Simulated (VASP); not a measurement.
# Al2O3 (Corundum): O into a neighbouring O vacancy, part 3 of 6

How hard is this move in Al2O3 (Corundum): O into a neighbouring O vacancy? Both ends are relaxed first, then a band of images between them. The start is a cell from a database of measured crystal structures.

VASP 6.6.1; PBEsol; plane waves and PAW (Al, O).

So far. Step 2 (Relax the host): The run ended after 5 ionic steps, 0.005 eV below its first step, once forces and stress met EDIFFG = -0.03.

## Step 3: Relax the start (continued)

The steps of the relaxation:

| step | energy less that of the first step (eV) | largest force (eV/Å) |
| --- | --- | --- |
| 1 | 0.0000 | 4.8387 |
| 2 | -2.3385 | 2.4595 |
| 3 | -2.3869 | 2.0296 |
| 4 | -2.6953 | 1.5617 |
| 5 | -2.7034 | 1.2552 |
| 6 | -2.8323 | 0.4443 |
| 7 | -2.8393 | 0.5210 |
| 8 | -2.8893 | 0.2181 |
| 9 | -2.8915 | 0.2983 |
| 10 | -2.9074 | 0.2203 |
| 11 | -2.9077 | 0.2776 |
| 12 | -2.9149 | 0.0852 |
| 13 | -2.9149 | 0.0993 |
| 14 | -2.9180 | 0.0585 |
| 15 | -2.9180 | 0.0634 |
| 16 | -2.9192 | 0.0374 |

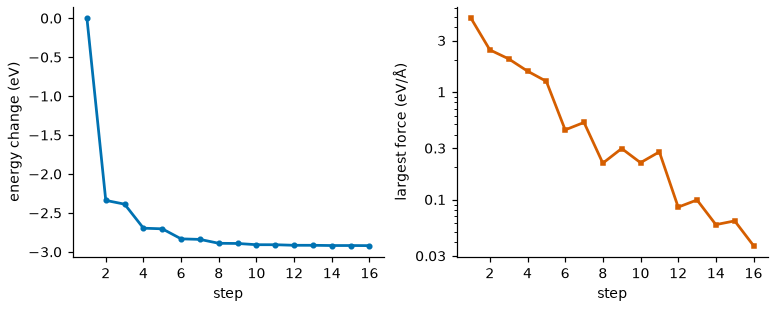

Energy and largest force along the relaxation.

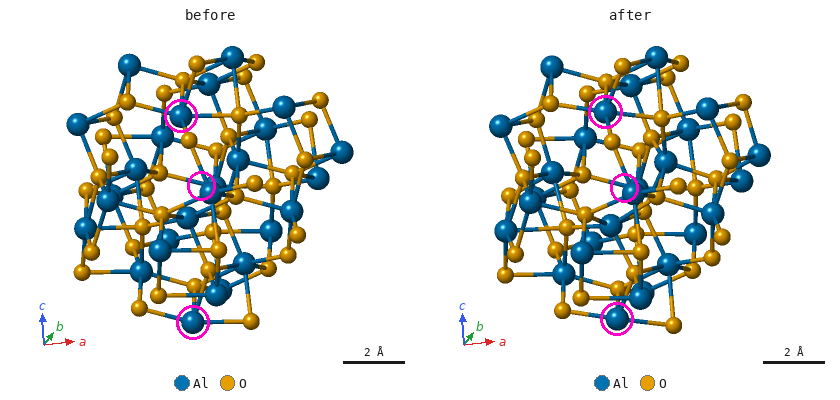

Before and after: the atoms that start within 5 Å of the centre. Al11, which moves most, is ringed if it is among them. A ring with no atom in it marks the empty centre.

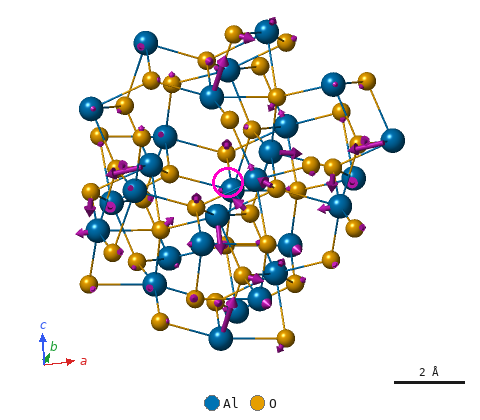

Displacements in the relaxation near the centre, exaggerated; the longest in the cell stands for 0.28 Å. A ring marks the centre wherever it is empty.

The atoms that moved most (Å):

| atom | dx | dy | dz | length |
| --- | --- | --- | --- | --- |
| Al11 | -0.152 | 0.199 | 0.123 | 0.279 |
| Al13 | 0.220 | 0.024 | -0.126 | 0.254 |
| Al8 | -0.062 | -0.115 | -0.135 | 0.188 |
| Al4 | -0.047 | -0.105 | 0.096 | 0.150 |
| O38 | 0.030 | -0.101 | -0.065 | 0.124 |
| O25 | 0.110 | 0.044 | 0.010 | 0.119 |
| O35 | -0.102 | -0.039 | 0.016 | 0.110 |
| O22 | 0.028 | 0.105 | -0.013 | 0.109 |

Final coordinates:

```xyz
39
Lattice="-4.7740 -2.7563 4.3379 4.7740 -2.7563 4.3379 0.0000 5.5126 4.3379" Properties=species:S:1:pos:R:3 pbc="T T T"
Al   -0.0827    0.0170   11.0665
Al    0.0146    2.7541    6.7561
Al    2.4016   -1.3695    6.7659
Al   -2.4281   -1.4823    6.8578
Al    0.0035    0.0164    8.4087
Al   -0.0068    2.7659    4.0822
Al    2.4454   -1.4420    4.1083
Al   -2.4545   -1.4672    3.9796
Al   -0.0109   -0.0022    1.8630
Al    0.0131   -2.7361    6.2483
Al   -2.4970    1.5546    6.3785
Al    2.3853    1.3536    6.2705
Al    0.2093   -0.0086    4.4589
Al    0.0138   -2.7367    8.9267
Al   -2.3810    1.3655    8.9735
Al    2.3697    1.3633    8.9043
O     3.1354   -0.1250    5.4179
O     0.7216    4.0040    5.4184
O     0.7136    1.2736    9.7567
O     0.7304    1.4697    5.3924
O     0.7384   -1.2524    9.7490
O    -1.6513   -2.5337    5.4003
O     3.1212   -2.6542    5.4216
O     0.9352   -1.3660    5.4268
O    -3.7533   -1.3194    5.4374
O    -1.4700   -0.0045    9.7534
O    -1.4777    2.7444    5.4452
O     1.6567    0.1106    7.5871
O    -3.0794    0.1022    7.5294
O    -0.7121   -3.9926    7.5875
O    -0.7565   -1.2391    3.3077
O    -0.7361   -1.4491    7.5363
O    -0.7084    1.2277    3.2921
O     1.6561    2.6300    7.5870
O    -3.2215    2.6167    7.6320
O    -0.9671    1.3774    7.5455
O     3.8389    1.3690    7.5884
O     1.4926   -0.1045    3.2054
O     1.5026   -2.7420    7.6393
```

Numbers from this step:

| Property | Result |
| --- | --- |
| electronic cycles | 110 |
| electrons | 184 |
| free energy (TOTEN) | -320.4043 eV |
| Fermi energy | 6.101 eV |
| gap on the k-mesh | 3.151 eV |
| least direct gap on the k-mesh | 3.151 eV |

The run ended after 16 ionic steps, 2.919 eV below its first step, once the forces on the free atoms met EDIFFG = -0.05.

## Step 4: Relax the end

The end state is relaxed in the same way, so that both ends share their errors.

This cell carries charge +2, set by NELECT and balanced by a uniform background.

File INCAR:

```
SYSTEM = Al16O23
PREC = Normal
ENCUT = 400
EDIFF = 1E-05
NELM = 120
ISMEAR = 0
SIGMA = 0.05
LREAL = Auto
ALGO = Fast
GGA = PS
NELECT = 184
NBANDS = 120
LORBIT = 11
LWAVE = .FALSE.
LCHARG = .FALSE.
KPAR = 6
IBRION = 2
NSW = 60
ISIF = 2
EDIFFG = -0.05
POTIM = 0.4
MAXMIX = 40
ISYM = 0
```

File POSCAR:

```
Al16O23
1.0
   -4.7740184546     -2.7562808399      4.3379423294
    4.7740184546     -2.7562808399      4.3379423294
    0.0000000000      5.5125616797      4.3379423294
Al O
16 23
Direct
    0.8533427505      0.8553099322      0.8505753930
    0.3469142455      0.3532985422      0.8445747150
    0.3461409384      0.8487252550      0.3566770670
    0.8526681465      0.3474285532      0.3521851747
    0.6502458829      0.6481259687      0.6479229287
    0.1481889457      0.1464909951      0.6483481508
    0.1486428250      0.6451042082      0.1457131622
    0.6476132532      0.1476405467      0.1435494264
    0.1448769561      0.1509806686      0.1477358559
    0.6470335788      0.6491765803      0.1465781778
    0.6449336041      0.1467146979      0.6468487775
    0.1452927900      0.6487839478      0.6448962253
    0.3569120562      0.3531396575      0.3536089281
    0.8510359745      0.8461112516      0.3491543808
    0.8506043412      0.3505977768      0.8538647555
    0.3541669922      0.8515304087      0.8536886405
    0.0936267181      0.7493261695      0.4080114749
    0.0983626786      0.2488000319      0.9025030365
    0.5971567385      0.7505314390      0.9031138891
    0.2516132877      0.3975326864      0.5982042015
    0.7537106139      0.9017150123      0.6006478801
    0.5944205450      0.2494051712      0.4018763001
    0.2411695624      0.9061187049      0.0974590364
    0.4020577058      0.5929532106      0.2478210256
    0.9050056852      0.0998738111      0.2507742010
    0.9042467719      0.6024392429      0.7435062542
    0.4052236241      0.0926091736      0.7529422513
    0.4058685323      0.7552468284      0.5973145820
    0.9005484153      0.2560920328      0.5950784089
    0.9024129493      0.7466730922      0.0950787635
    0.3997251625      0.2546281128      0.0942816359
    0.7493649097      0.5985466312      0.4009851138
    0.2495431208      0.0942626779      0.4007974370
    0.2506547698      0.5959007253      0.9019058676
    0.7513932746      0.0987116060      0.9033677863
    0.5969014314      0.4013857777      0.7486478293
    0.1005102218      0.9041427953      0.7477388309
    0.1009281426      0.4019800677      0.2487480804
    0.5936181991      0.9011430416      0.2459289731
```

File KPOINTS:

```
Automatic mesh
0
Gamma
2 2 2
0 0 0
```

PAW data sets: Al and O (PBE family, release 64).

On the command line:

```console
mpirun -np 6 vasp_std
```

Log:

```text
[... set-up lines as in an earlier step ...]
 entering main loop
       N       E                     dE             d eps       ncg     rms          rms(c)
DAV:   1     0.800643848857E+03    0.80064E+03   -0.83202E+04  1928   0.118E+03
DAV:   2    -0.289034506814E+03   -0.10897E+04   -0.10610E+04  2272   0.287E+02
DAV:   3    -0.346043760029E+03   -0.57009E+02   -0.56771E+02  2352   0.709E+01
DAV:   4    -0.346603904022E+03   -0.56014E+00   -0.55900E+00  2320   0.767E+00
DAV:   5    -0.346612083788E+03   -0.81798E-02   -0.81738E-02  2304   0.881E-01BRMIX: very serious problems
 the old and the new charge density differ
 old charge density:   186.00000 new  184.00003
BRMIX: very serious problems
 the old and the new charge density differ
 old charge density:   186.00000 new  184.00003
BRMIX: very serious problems
 the old and the new charge density differ
 old charge density:   186.00000 new  184.00003
BRMIX: very serious problems
 the old and the new charge density differ
 old charge density:   186.00000 new  184.00003
BRMIX: very serious problems
 the old and the new charge density differ
 old charge density:   186.00000 new  184.00003
BRMIX: very serious problems
 the old and the new charge density differ
 old charge density:   186.00000 new  184.00003
    0.316E+01
RMM:   6    -0.317987000975E+03    0.28625E+02   -0.98554E+01  1920   0.249E+01    0.107E+01
RMM:   7    -0.317794138373E+03    0.19286E+00   -0.92979E+00  1920   0.700E+00    0.688E+00
RMM:   8    -0.317570659684E+03    0.22348E+00   -0.11110E+00  1920   0.367E+00    0.103E+00
RMM:   9    -0.317569207122E+03    0.14526E-02   -0.16252E-01  1921   0.111E+00    0.531E-01
RMM:  10    -0.317574533854E+03   -0.53267E-02   -0.10581E-01  1920   0.826E-01    0.470E-01
RMM:  11    -0.317570883979E+03    0.36499E-02   -0.19510E-02  1920   0.388E-01    0.920E-02
RMM:  12    -0.317570932050E+03   -0.48071E-04   -0.24030E-03  1953   0.132E-01    0.628E-02
RMM:  13    -0.317570963585E+03   -0.31535E-04   -0.67368E-04  1923   0.679E-02    0.126E-02
RMM:  14    -0.317570972922E+03   -0.93375E-05   -0.13253E-04  1758   0.264E-02    0.101E-02
RMM:  15    -0.317570974277E+03   -0.13543E-05   -0.25009E-05  1351   0.114E-02
   1 F= -.31757097E+03 E0= -.31757097E+03  d E =-.317571E+03
 curvature:   0.00 expect dE= 0.000E+00 dE for cont linesearch  0.000E+00
 trial: gam= 0.00000 g(F)=  0.504E+01 g(S)=  0.000E+00 ort = 0.000E+00 (trialstep = 0.100E+01)
 search vector abs. value=  0.504E+01
 bond charge predicted
       N       E                     dE             d eps       ncg     rms          rms(c)
DAV:   1    -0.319344388061E+03   -0.17734E+01   -0.35259E+02  1920   0.632E+01    0.359E+00
RMM:   2    -0.320160242829E+03   -0.81585E+00   -0.10789E+01  1920   0.102E+01    0.345E+00
RMM:   3    -0.319969469482E+03    0.19077E+00   -0.73896E-01  1920   0.290E+00    0.228E+00
RMM:   4    -0.319882429717E+03    0.87040E-01   -0.67275E-01  1920   0.223E+00    0.195E+00
RMM:   5    -0.319878542346E+03    0.38874E-02   -0.42096E-02  1920   0.617E-01    0.281E-01
RMM:   6    -0.319880061469E+03   -0.15191E-02   -0.21885E-02  1920   0.389E-01    0.291E-01
RMM:   7    -0.319878765693E+03    0.12958E-02   -0.14475E-02  1920   0.316E-01    0.169E-01
RMM:   8    -0.319878564865E+03    0.20083E-03   -0.15392E-03  1920   0.115E-01    0.140E-01
RMM:   9    -0.319878583404E+03   -0.18539E-04   -0.26317E-04  1920   0.482E-02    0.467E-02
RMM:  10    -0.319878573309E+03    0.10095E-04   -0.13403E-04  1905   0.304E-02    0.149E-02
RMM:  11    -0.319878571322E+03    0.19866E-05   -0.16717E-05  1231   0.113E-02
   2 F= -.31987857E+03 E0= -.31987857E+03  d E =-.230760E+01
[... from here on, the cycles between the ionic steps are left out ...]
   3 F= -.31992454E+03 E0= -.31992454E+03  d E =-.235357E+01
   4 F= -.32020492E+03 E0= -.32020492E+03  d E =-.280381E+00
   5 F= -.32020492E+03 E0= -.32020492E+03  d E =-.280378E+00
   6 F= -.32033055E+03 E0= -.32033055E+03  d E =-.125627E+00
   7 F= -.32033308E+03 E0= -.32033308E+03  d E =-.128163E+00
   8 F= -.32037785E+03 E0= -.32037785E+03  d E =-.447720E-01
   9 F= -.32037890E+03 E0= -.32037890E+03  d E =-.458181E-01
  10 F= -.32039368E+03 E0= -.32039368E+03  d E =-.147831E-01
  11 F= -.32039428E+03 E0= -.32039428E+03  d E =-.153785E-01
  12 F= -.32040012E+03 E0= -.32040012E+03  d E =-.584579E-02
  13 F= -.32040027E+03 E0= -.32040027E+03  d E =-.598803E-02
  14 F= -.32040297E+03 E0= -.32040297E+03  d E =-.270375E-02
  15 F= -.32040299E+03 E0= -.32040299E+03  d E =-.272089E-02
 curvature:  -1.07 expect dE=-0.203E-02 dE for cont linesearch -0.368E-08
 trial: gam= 0.44632 g(F)=  0.189E-02 g(S)=  0.000E+00 ort = 0.509E-05 (trialstep = 0.115E+01)
 search vector abs. value=  0.340E-02
 bond charge predicted
       N       E                     dE             d eps       ncg     rms          rms(c)
DAV:   1    -0.320403351267E+03   -0.36519E-03   -0.62631E-01  1968   0.265E+00    0.120E-01
RMM:   2    -0.320404372014E+03   -0.10207E-02   -0.12167E-02  1920   0.350E-01    0.726E-02
RMM:   3    -0.320404380026E+03   -0.80115E-05   -0.81789E-04  1920   0.970E-02    0.425E-02
RMM:   4    -0.320404379860E+03    0.16624E-06   -0.21873E-04  1920   0.420E-02    0.333E-02
RMM:   5    -0.320404365451E+03    0.14409E-04   -0.47847E-05  1643   0.197E-02    0.202E-02
RMM:   6    -0.320404362464E+03    0.29868E-05   -0.21348E-05  1264   0.116E-02
  16 F= -.32040436E+03 E0= -.32040436E+03  d E =-.137534E-02
 trial-energy change:   -0.001375  1 .order   -0.001353   -0.002170   -0.000535
 step:   1.5249(harm=  1.5249)  dis= 0.00312  next Energy=  -320.404427 (dE=-0.144E-02)
 reached required accuracy - stopping structural energy minimisation
```

Wall time 2.6 min (6 MPI ranks of Intel Xeon 6975P-C (Granite Rapids), shared host); peak memory 2.1 GiB; 14 min of CPU time.

(Part 3 of 6 ends here.)

[Lines on the potential files, build, host, timing and source positions are cut from VASP's logs without a mark.]

[Logs are printed without paths, hosts, clocks, repeated set-up lines and the standing remarks that a program may print on its own settings, such as how far it seeks lower states.]

[Hosts, paths, dates, database ids (printed as entryN), source tags and the programs' standing remarks are cut or masked in the printed files.]

[Runs that stopped without an error message from VASP are left out.]
